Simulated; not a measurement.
# Where Li_Si puts its levels in the gap of SiO2 (P3_121), part 2 of 2

Aim: at which Fermi levels does Li_Si in SiO2 (P3_121) change its charge? The model is a cell of 72 host atoms with 1 Si taken out and 1 Li put in.

Place-levels on r2SCAN runs: charge-transition levels and formation energies with image-charge correction and potential alignment at the atomic sites; PAW set soft_1.

So far: The structure; Charge states; Placing the levels, r2SCAN.

## 3. Placing the levels, r2SCAN (continued)

Levels between the charges placed, in eV above the valence top:

```
        gap (eV)  (+1/0)  (0/−1)  (−1/−2)
r2SCAN      6.60    0.58    1.81     2.71
```

Corrections by state:

| charge | moment (μB) | image terms and alignment (eV) | band filling (eV) | ε used | over the lowest of its charge, as the program ranks them, band filling apart (eV) |
| --- | --- | --- | --- | --- | --- |
| +1 | 2.0 | 0.183 | - | principal values (4.64, 4.64, 4.86) | 0.000 |
| 0 | 3.0 | 0.000 | - | - | 0.000 |
| −1 | 2.0 | 0.588 | - | principal values (4.64, 4.64, 4.86) | 0.000 |
| −2 | 1.0 | 1.932 | - | principal values (4.64, 4.64, 4.86) | 0.000 |
| +1 | 0.0 | 0.030 | - | principal values (4.64, 4.64, 4.86) | 2.133 |
| 0 | 1.0 | 0.000 | - | - | 0.019 |
| −1 | 0.0 | 0.606 | - | principal values (4.64, 4.64, 4.86) | 0.665 |

The charged structures listed were also run neutral, and place-levels reads from each pair, by the potential or the spins, how wide the charge is by which they differ; that can be the carrier of either run.

```csv
charge,rms radius (Å),spread where it is widest against the cell (Å),wide from (Å),reading
+1,2.2,1.67,1.88,narrow
−1,2.3,1.61,1.88,narrow
```

The neutral runs of these pairs need not share the spin of the lowest neutral state, and very wide values only mean spread over the cell.

From the program's caveats on the states, each cut to its opening words:

- charge +1 (2 μB): its displacements don't fall off away from the defect: farther atoms stand 0.069 Å off the host's places
- charge +1 (2 μB), 0 (3 μB), −1 (2 μB), −2 (1 μB), 0 (1 μB): flagged: stability check not made
- charge 0 (3 μB): its displacements don't fall off away from the defect: farther atoms stand 0.049 Å off the host's places
- charge −1 (2 μB): its displacements don't fall off away from the defect: farther atoms stand 0.052 Å off the host's places
- charge −2 (1 μB): how wide its charge is, is not read beside other atoms or cores, and a band state would take no correction
- charge −2 (1 μB): its alignment with the host at atomic sites is doubtful: the mean over the far sites moves by -0.1094 eV from their farther parts to their nearer, more than [...]
- charge −2 (1 μB): its displacements don't fall off away from the defect: farther atoms stand 0.064 Å off the host's places
- charge +1: it parts from the run at its places by a charge that spreads by about 3.4 Å along one vector (1.9 Å or more is wide), by its potential at epsilon [2.49, 2.49, [...]
- charge +1: its alignment with the host at atomic sites is doubtful: the mean over the far sites moves by +0.0647 eV from their farther parts to their nearer, more than [...]
- charge +1: its displacements don't fall off away from the defect: farther atoms stand 0.042 Å off the host's places
- charge 0 (1 μB), −1: its displacements don't fall off away from the defect: farther atoms stand 0.05 Å off the host's places
- charge −1: its alignment with the host at atomic sites is doubtful: the mean over the far sites moves by -0.0617 eV from their farther parts to their nearer, more than [...]

The host's formation energy from the elements is -3.018 eV per atom; it sets how far the chemical potentials can move.

Limit set by the element alone; other compounds of these elements are not counted. Chemical potentials from the elements' reference states: O 0.00 eV, Si -9.06 eV, Li 0.00 eV. Formation energy by charge state (O-rich; gap 6.60 eV):

```
charge  at valence top (eV)  at conduction bottom (eV)  correction included (eV)
    +1                 1.51                       8.11                      0.18
     0                 2.09                       2.09                      0.00
    −1                 3.90                      -2.70                      0.59
    −2                 6.61                      -6.60                      1.93
```

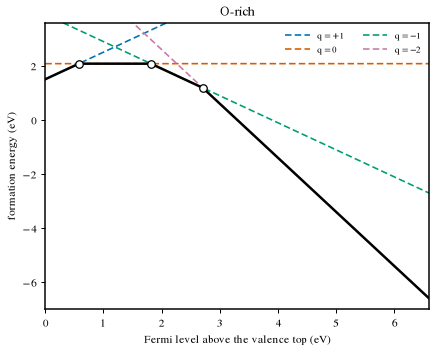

Formation energy against Fermi level; the thick line follows the lowest charge state and circles mark the transition levels.

Limit set by the element alone; other compounds of these elements are not counted. Chemical potentials from the elements' reference states: Si 0.00 eV, O -4.53 eV, Li 0.00 eV. Formation energy by charge state (Si-rich; gap 6.60 eV):

```csv
charge,at valence top (eV),at conduction bottom (eV),correction included (eV)
+1,10.57,17.17,0.18
0,11.14,11.14,0.00
−1,12.96,6.35,0.59
−2,15.66,2.46,1.93
```

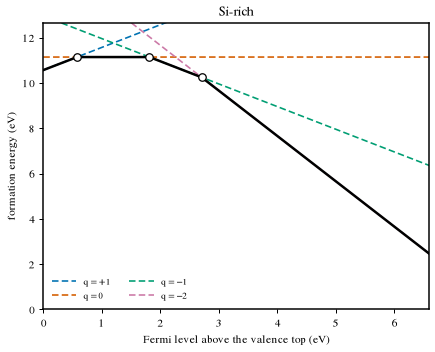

Formation energy against Fermi level; the thick line follows the lowest charge state and circles mark the transition levels.

## 4. The same at the relaxations' own k-points

The relaxations' own energies give the levels at their sampling, for comparison.

The input, levels.relax_mesh.yaml:

```yaml
host:
  run: host.relax.run
states: [qm2_M1.relax.run, qm1.relax.run, qm1_M2.relax.run, q0_M1.relax.run, q0_M3.relax.run, qp1.relax.run, qp1_M2.relax.run]
chemical_potentials:
  Si:
    energy: -639.06578
    dataset: <sha256 of the dataset>
  Li:
    energy: -205.132397
    dataset: <sha256 of the dataset>
```

The run is started by

```bash
$ dft place-levels levels.relax_mesh.yaml -- --threads 4 --pin off --max-ram 15073MiB
```

The program printed:

```text
(+1/0) 0.573 eV above the valence edge, 6.028 eV under the conduction edge
(0/-1) 1.819 eV above the valence edge, 4.783 eV under the conduction edge
(-1/-2) 2.704 eV above the valence edge, 3.898 eV under the conduction edge
formation energy of charge +1: +10.562 eV with the Fermi level at the valence edge
formation energy of charge 0: +11.135 eV with the Fermi level at the valence edge
formation energy of charge -1: +12.954 eV with the Fermi level at the valence edge
formation energy of charge -2: +15.658 eV with the Fermi level at the valence edge
  edges by r2scan, gap 6.602 eV; the host is sampled to repeats of 14.64 Å
[... the lines on each state left out ...]
```

It took 0.26 s on 4 threads of Arm Neoverse V1, shared host.

Levels between neighbouring charges, in eV above the valence top:

|  | gap (eV) | (+1/0) | (0/−1) | (−1/−2) |
| --- | --- | --- | --- | --- |
| one point at (¼, ¼, ¼) | 6.60 | 0.57 | 1.82 | 2.70 |
| a 2×2×2 shifted mesh | 6.60 | 0.58 | 1.81 | 2.71 |

Going from one point at (¼, ¼, ¼) to a 2×2×2 shifted mesh moves the levels that carry no band-filling term by up to 0.00 eV and formation energies against the elements by up to 0.01 eV.

## 5. What came out

```json
{
  "gap of the host": "6.60 eV (r2SCAN)",
  "level (plus 1/0)": "0.58 eV above the valence top",
  "level (0/minus 1)": "1.81 eV above the valence top",
  "level (minus 1/minus 2)": "2.71 eV above the valence top",
  "lowest of the charges placed, just above the valence top (0.02 eV)": "+1",
  "lowest of the charges placed, just below the conduction bottom (0.02 eV)": "−2",
  "lowest formation energy at mid-gap of the charges run, O-rich": "0.00 eV",
  "lowest formation energy at mid-gap of the charges run, Si-rich": "9.06 eV"
}
```

In words: Of the charges placed (−2, −1, 0 and +1), the lowest changes at 0.58 eV (+1/0), 1.81 eV (0/−1) and 2.71 eV (−1/−2) above the valence top, in a gap of 6.60 eV. Charges above +1 and below −2 were not placed, so these runs say nothing of levels that involve them. States placed: +1 at 2 μB and 0 μB; 0 at 3 μB and 1 μB; −1 at 2 μB and 0 μB; −2 at 1 μB. Other spin states or structures, where not listed, weren't placed. Corrections reach 1.9 eV, so the cell is small for these charges and their levels are rough. Li is taken at its element; compounds, which aren't counted here, bound the chemical potentials and would shift these formation energies. Going from one point at (¼, ¼, ¼) to a 2×2×2 shifted mesh moves the levels that carry no band-filling term by up to 0.00 eV and formation energies against the elements by up to 0.01 eV. The program doubts the alignment of potentials for at least one state, a sign that the cell is small. Limits: r2SCAN makes the gap too small and tends to spread out bound carriers; where a gas molecule sets a chemical potential or the host's formation energy, its binding is uncorrected.

[Logs are printed without paths, hosts, clocks, repeated set-up lines and the standing remarks that a program may print on its own settings, such as how far it seeks lower states.]

[Hosts, paths, dates, database ids (printed as entryN), source tags and the programs' standing remarks are cut or masked in the printed files.]

[Where a table of states has a column of steps, it counts the stored structures, which are thinned; the runs took as many ionic steps or more.]

[A defect's name tells the site on which it was built; relaxed atoms can leave that site.]

[For some hosts the program warned that the k-mesh of the response run may be too coarse for force constants and the static dielectric constant; such warnings are not shown here.]
